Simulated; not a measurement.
# ScGe+ (quintet): correlated methods under varied settings at distance Sc1–Ge2 = 3.085 Å

Aim: run ScGe+ (quintet) at one geometry under a spread of methods and options, and see what each costs and gives.

Method: the settings change from run to run; program: unnamed code, Gaussian basis.

55 further runs of the same task are left out: 27 for a known fault of the program, 22 that didn't finish, 6 set aside as unsound or not needed. Runs told in other sessions of the task aren't counted.

## 1. The system

The geometry derives from a PBE0/def2-TZVP stationary point (not a proven minimum). One bond is set to the value named and the two fragments are kept rigid. No spin-orbit coupling is included. The filled d shell of Ge may be among the frozen orbitals whatever the setting's name suggests.

2 atoms, charge 1, spin multiplicity 5.

Atoms are counted from 1 here; the program's logs count them from 0.

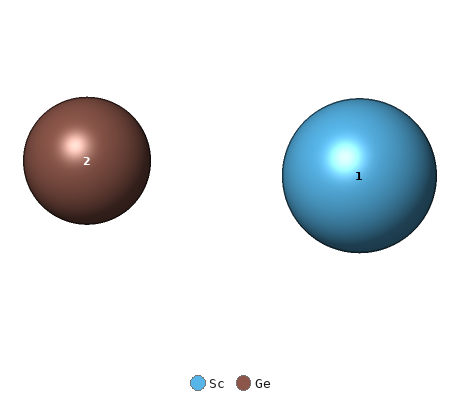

The geometry (scandium blue, germanium brown); atoms are numbered from 1 in the order of the file.

As a file:

```
Sc    0.0000    0.0000    0.0000
Ge    0.0000    0.0000    3.0850
```

## 2. HF (UHF)/STO-3G

in.yaml reads:

```yaml
crystal:
  periodic: [false, false, false]
  atoms:
    - {symbol: Sc, position_ang: [0.000000, 0.000000, 0.000000]}
    - {symbol: Ge, position_ang: [0.000000, 0.000000, 3.085000]}
basis:
  gaussian: {orbitals: STO-3G}
total_charge: 1
magnetization: {spin_polarized: true, initial_magnetization: 4}
hamiltonian: {xc: hf}
scf: {lower_state_search: light}
output: {orbitals: {seedname: orbitals}}
```

Started as:

```bash
$ dft run in.yaml --threads 1 --pin off --events-out ev --progress --plain --max-ram 2393MiB
```

Log:

```text
Functional definition: HF
  name "HF"
  cite "Fock, Z. Phys. 61, 126 (1930) doi:10.1007/BF01340294"
  parent pbe
  exchange = exact_x
  correlation = 0
394 factors; integrals over basis functions are off by at most 1.4e-4 eV
mean field evaluation 1: about -76287.3019 eV, gradient 1.2e1 eV
mean field evaluation 2: about -76287.3101 eV, gradient 1.2e1 eV
mean field evaluation 4: about -76290.1004 eV, gradient 1.5e0 eV
mean field evaluation 8: about -76290.2319 eV, gradient 1.3e-1 eV
mean field evaluation 16: about -76284.2748 eV, gradient 1.0e1 eV
mean field evaluation 32: about -76279.3325 eV, gradient 1.9e1 eV
mean field evaluation 64: about -76289.2096 eV, gradient 3.7e-1 eV
mean field evaluation 96: about -76288.9821 eV, gradient 2.0e0 eV
mean field evaluation 128: about -76288.0577 eV, gradient 1.5e0 eV
mean field evaluation 160: about -76290.0769 eV, gradient 1.4e0 eV
mean field -76290.23498638 eV, -2803.6144243708 hartree, gradient 8.9e-6 eV, S^2 6.004884; 2 other end points of the search recorded, 0 dependent functions left out
reference -76290.23498638 eV, -2803.6144243708 hartree; 28, 24 occupied and 8, 12 virtual orbitals, 394 factors
Total energy: -76290.23498638 eV, -2803.6144243708 hartree
```

Run time: 2.2 s. Hardware: 1 thread of Intel Xeon at 2.60GHz, shared host.

From the report: ⟨S²⟩ of the determinant 6.005 (pure quintet: 6.00).

## 3. MP2 on ROHF/def2-SVP

in.yaml reads:

```yaml
crystal:
  periodic: [false, false, false]
  atoms:
    - {symbol: Sc, position_ang: [0.000000, 0.000000, 0.000000]}
    - {symbol: Ge, position_ang: [0.000000, 0.000000, 3.085000]}
basis:
  gaussian: {orbitals: def2-SVP}
total_charge: 1
magnetization: {spin_polarized: false, initial_magnetization: 4}
correlation: {method: mp2, electrons: valence}
output: {forces: true}
```

Same command.

Log, shortened:

```text
Functional definition: HF
  name "HF"
  cite "Fock, Z. Phys. 61, 126 (1930) doi:10.1007/BF01340294"
  parent pbe
[...]
664 factors; integrals over basis functions are off by at most 5.6e-4 eV
[...]
mean field -77130.67967440 eV, -2834.5001969816 hartree, gradient 7.7e-8 eV, S^2 6.000000; 23 other end points of the search recorded, 0 dependent functions left out
[...]
14 core orbitals not correlated: weight in the atoms' cores, before any rotation towards them, 1.000 or more for the frozen orbitals, at most 0.000 for the correlated occupied ones
reference -77130.67967440 eV, -2834.5001969816 hartree; 14, 10 occupied and 35, 39 virtual orbitals, 664 factors
second order -8.77314676 eV of doubles, -0.06060850 eV of singles
[...]
Total energy: -77139.51342965 eV, -2834.8248314996 hartree
Atom 0 at     0.000000     0.000000     0.000000 Å, force     0.000000    -0.000000     1.685816 eV/Å
Atom 1 at     0.000000     0.000000     3.085000 Å, force    -0.000000     0.000000    -1.685816 eV/Å
Dipole moment:    -0.000000    -0.000000    -2.367028 e Å
```

Run time: 63 s. Hardware: 1 thread of Intel Xeon at 2.60GHz, shared host.

## 4. BCCD(T) on ROHF/def2-SVP

Changes to in.yaml since step 3:

```diff
@@ -9,3 +9,4 @@
 magnetization: {spin_polarized: false, initial_magnetization: 4}
-correlation: {method: mp2, electrons: valence}
+hamiltonian: {pseudopotentials: {relativity: scalar}}
+correlation: {method: bccd_t, electrons: outside_noble_gas}
 output: {forces: true}
```

Launched as before.

Log, shortened:

```text
Functional definition: HF
  name "HF"
  cite "Fock, Z. Phys. 61, 126 (1930) doi:10.1007/BF01340294"
  parent pbe
[...]
661 factors; integrals over basis functions are off by at most 5.6e-4 eV
[...]
mean field -77679.76033165 eV, -2854.6785389554 hartree, gradient 5.3e-6 eV, S^2 6.000000; 32 other end points of the search recorded, 0 dependent functions left out
[...]
determinant -77679.76033165 eV, -2854.6785389554 hartree, with singles and doubles -77681.91757281 eV, -2854.7578161058 hartree
determinant -77679.73764097 eV, -2854.6777050883 hartree, with singles and doubles -77681.68902379 eV, -2854.7494170843 hartree
determinant -77679.73118653 eV, -2854.6774678920 hartree, with singles and doubles -77681.66822206 eV, -2854.7486526349 hartree
determinant -77679.72334141 eV, -2854.6771795892 hartree, with singles and doubles -77681.88447082 eV, -2854.7565996300 hartree
[...]
determinant -77679.56664237 eV, -2854.6714210057 hartree, with singles and doubles -77681.40704421 eV, -2854.7390545259 hartree
23 core orbitals not correlated: weight in the atoms' cores, before any rotation towards them, 1.000 or more for the frozen orbitals, at most 0.000 for the correlated occupied ones
reference -77679.72334141 eV, -2854.6771795892 hartree; 5, 1 occupied and 35, 39 virtual orbitals, 661 factors
second order -1.57627673 eV of doubles, -0.02750771 eV of singles
cycle   1  -2.20435430 eV  change   -4.8e-3 eV  update   4.2e-2
[...]
cycle   8  -2.16118211 eV  change   -6.1e-9 eV  update   9.1e-9
perturbative correction -0.14217966 eV, -0.0052250063 hartree
[...]
Total energy: -77682.02670319 eV, -2854.7618265733 hartree
Relativity: scalar
Atom 0 at     0.000000     0.000000     0.000000 Å, force     0.000000    -0.000000     1.473212 eV/Å
Atom 1 at     0.000000     0.000000     3.085000 Å, force    -0.000000     0.000000    -1.473212 eV/Å
Dipole moment:     0.000000    -0.000000    -1.951420 e Å
```

Run time: 1.9 min. Hardware: 1 thread of Intel Xeon at 2.60GHz, shared host; peak memory 0.26 GiB.

From the report: correlation -2.3034 eV; largest double amplitude 0.11.

## 5. CCSD on ROHF/STO-3G

in.yaml reads:

```yaml
crystal:
  periodic: [false, false, false]
  atoms:
    - {symbol: Sc, position_ang: [0.000000, 0.000000, 0.000000]}
    - {symbol: Ge, position_ang: [0.000000, 0.000000, 3.085000]}
basis:
  gaussian: {orbitals: STO-3G}
total_charge: 1
magnetization: {spin_polarized: false, initial_magnetization: 4}
correlation: {method: ccsd, electrons: outside_noble_gas}
```

Launched as before.

Log, shortened:

```text
Functional definition: HF
  name "HF"
  cite "Fock, Z. Phys. 61, 126 (1930) doi:10.1007/BF01340294"
  parent pbe
[...]
394 factors; integrals over basis functions are off by at most 1.4e-4 eV
[...]
mean field -76290.20373561 eV, -2803.6132759262 hartree, gradient 2.3e-6 eV, S^2 6.000000; 25 other end points of the search recorded, 0 dependent functions left out
[...]
determinant -76290.20373561 eV, -2803.6132759262 hartree, with singles and doubles -76291.47670327 eV, -2803.6600566249 hartree
determinant -76289.18009473 eV, -2803.5756578178 hartree, with singles and doubles -76289.89969880 eV, -2803.6021027796 hartree
determinant -76289.13187331 eV, -2803.5738857131 hartree, with singles and doubles -76289.87134247 eV, -2803.6010607038 hartree
determinant -76288.75190504 eV, -2803.5599221371 hartree, with singles and doubles -76289.53942470 eV, -2803.5888629506 hartree
[...]
determinant -76287.97978594 eV, -2803.5315472832 hartree, with singles and doubles -76289.12202692 eV, -2803.5735238650 hartree
determinant -76287.60000825 eV, -2803.5175907106 hartree, with singles and doubles -76288.65961736 eV, -2803.5565306274 hartree
determinant -76287.25639959 eV, -2803.5049633254 hartree, with singles and doubles -76289.32262905 eV, -2803.5808958574 hartree
determinant -76286.94730106 eV, -2803.4936041640 hartree, with singles and doubles -76287.86653862 eV, -2803.5273855213 hartree
23 core orbitals not correlated, not the lowest: weight in the atoms' cores, before any rotation towards them, 0.955 or more for the frozen orbitals, at most 0.041 for the correlated occupied ones
reference -76290.20373561 eV, -2803.6132759262 hartree; 5, 1 occupied and 8, 12 virtual orbitals, 394 factors
second order -0.87466887 eV of doubles, -0.01074606 eV of singles
cycle   1  -1.27221572 eV  change    7.5e-4 eV  update   2.3e-3
[...]
cycle   9  -1.27182782 eV  change    5.9e-6 eV  update   6.9e-6
Total energy: -76291.47556343 eV, -2803.6600147367 hartree
```

Run time: 14 s. Hardware: 1 thread of Intel Xeon at 2.60GHz, shared host.

From the report: correlation -1.2718 eV; T1 0.050; largest double amplitude 0.12.

## 6. BCCD on UHF/def2-mTZVP

in.yaml reads:

```yaml
crystal:
  periodic: [false, false, false]
  atoms:
    - {symbol: Sc, position_ang: [0.000000, 0.000000, 0.000000]}
    - {symbol: Ge, position_ang: [0.000000, 0.000000, 3.085000]}
basis:
  gaussian: {orbitals: def2-mTZVP, fitting: {mean_field: def2-universal-jkfit}}
total_charge: 1
magnetization: {spin_polarized: true, initial_magnetization: 4}
hamiltonian: {pseudopotentials: {relativity: scalar}}
correlation: {method: bccd, electrons: outside_noble_gas}
accuracy: high
scf: {omitted_lower_state_checks: [cluster_reference]}
```

The command is unchanged.

Log, shortened:

```text
Functional definition: HF
  name "HF"
  cite "Fock, Z. Phys. 61, 126 (1930) doi:10.1007/BF01340294"
  parent pbe
[...]
530 factors; integrals over basis functions are off by at most 2.5e-3 eV
[...]
mean field -77690.38915187 eV, -2855.0691408939 hartree, gradient 9.9e-9 eV, S^2 6.012152; 21 other end points of the search recorded, 0 dependent functions left out
23 core orbitals not correlated: weight in the atoms' cores, before any rotation towards them, 1.000 or more for the frozen orbitals, at most 0.000 for the correlated occupied ones
reference -77690.38915187 eV, -2855.0691408939 hartree; 5, 1 occupied and 41, 45 virtual orbitals, 530 factors
second order -1.55850053 eV of doubles, -0.00000000 eV of singles
cycle   1  -1.88314094 eV  change   -3.2e-1 eV  update   6.5e-2
[...]
cycle  40  -2.05369446 eV  change   6.6e-11 eV  update  4.3e-10
Total energy: -77692.44284633 eV, -2855.1446127734 hartree
Relativity: scalar
Checks for a lower state left out: cluster_reference
```

Run time: 64 s. Hardware: 1 thread of Intel Xeon at 2.60GHz, shared host.

From the report: ⟨S²⟩ of the determinant 6.012 (pure quintet: 6.00); correlation -2.0537 eV; largest double amplitude 0.05.

## 7. CCSDT(Q)/B on ROHF/def2-SVP

in.yaml reads:

```yaml
crystal:
  periodic: [false, false, false]
  atoms:
    - {symbol: Sc, position_ang: [0.000000, 0.000000, 0.000000]}
    - {symbol: Ge, position_ang: [0.000000, 0.000000, 3.085000]}
basis:
  gaussian: {orbitals: def2-SVP}
total_charge: 1
magnetization: {spin_polarized: false, initial_magnetization: 4}
correlation: {method: ccsdt_q_b, electrons: outside_noble_gas}
scf: {omitted_lower_state_checks: [cluster_reference]}
output: {forces: true}
```

The command is unchanged.

Log, shortened:

```text
Functional definition: HF
  name "HF"
  cite "Fock, Z. Phys. 61, 126 (1930) doi:10.1007/BF01340294"
  parent pbe
[...]
1081 factors; integrals over basis functions are off by at most 2.0e-7 eV
[...]
mean field -77130.67970787 eV, -2834.5001982116 hartree, gradient 6.7e-6 eV, S^2 6.000000; 19 other end points of the search recorded, 0 dependent functions left out
23 core orbitals not correlated: weight in the atoms' cores, before any rotation towards them, 1.000 or more for the frozen orbitals, at most 0.000 for the correlated occupied ones
reference -77130.67970787 eV, -2834.5001982116 hartree; 5, 1 occupied and 35, 39 virtual orbitals, 1081 factors
second order -1.64502982 eV of doubles, -0.02254038 eV of singles
cycle   1  -1.98810509 eV  change   -3.2e-1 eV  update   7.5e-2
[...]
cycle   4  -2.33068234 eV  change    1.7e-9 eV  update   1.7e-8
perturbative correction -0.01287915 eV, -0.0004733001 hartree
[...]
Total energy: -77133.02326936 eV, -2834.5863225080 hartree
Atom 0 at     0.000000     0.000000     0.000000 Å, force    -0.000000    -0.000000     1.402350 eV/Å
Atom 1 at     0.000000     0.000000     3.085000 Å, force     0.000000     0.000000    -1.402350 eV/Å
Dipole moment:    -0.000000     0.000000    -2.239536 e Å
Checks for a lower state left out: cluster_reference
```

Run time: 2.8 min. Hardware: 1 thread of Intel Xeon at 2.60GHz, shared host; peak memory 0.86 GiB.

From the report: correlation -2.3436 eV; T1 0.066; largest double amplitude 0.09.

## 8. All runs side by side

Where basis and cores are those of an earlier FCI/def2-SVP run (-77133.0420 eV), and the records show the same count of frozen orbitals and kind of state, the miss against it is given; a blank cell means that this couldn't be shown.

```tsv
level	correlated	functions	energy (eV)	from FCI (meV)	time
HF (UHF)/STO-3G		36	-76290.2350		2.2 s
MP2 on ROHF/def2-SVP	valence	63	-77139.5134		63 s
BCCD(T) on ROHF/def2-SVP (relativity set)	outside noble gas	63	-77682.0267		1.9 min
CCSD on ROHF/STO-3G	outside noble gas	36	-76291.4756		14 s
BCCD on UHF/def2-mTZVP (relativity set)	outside noble gas	69	-77692.4428		64 s
CCSDT(Q)/B on ROHF/def2-SVP	outside noble gas	63	-77133.0233	18.7	2.8 min
```

## 9. Results

| quantity | value |
| --- | --- |
| runs | 6 |
| quickest | HF (UHF)/STO-3G, 2.2 s |
| slowest | CCSDT(Q)/B on ROHF/def2-SVP, 2.8 min |

What this shows: Total energies in different bases, with other cores or another treatment of relativity can't be set against each other. «valence» and «outside noble gas» are the program's key words; the logs give how many orbitals each freezes, and for Ga to Kr the 3d shell needn't follow the word's plain sense. CCSDT(Q)/B on ROHF/def2-SVP took 76 times as long as HF (UHF)/STO-3G; the jobs differ in more than the method.
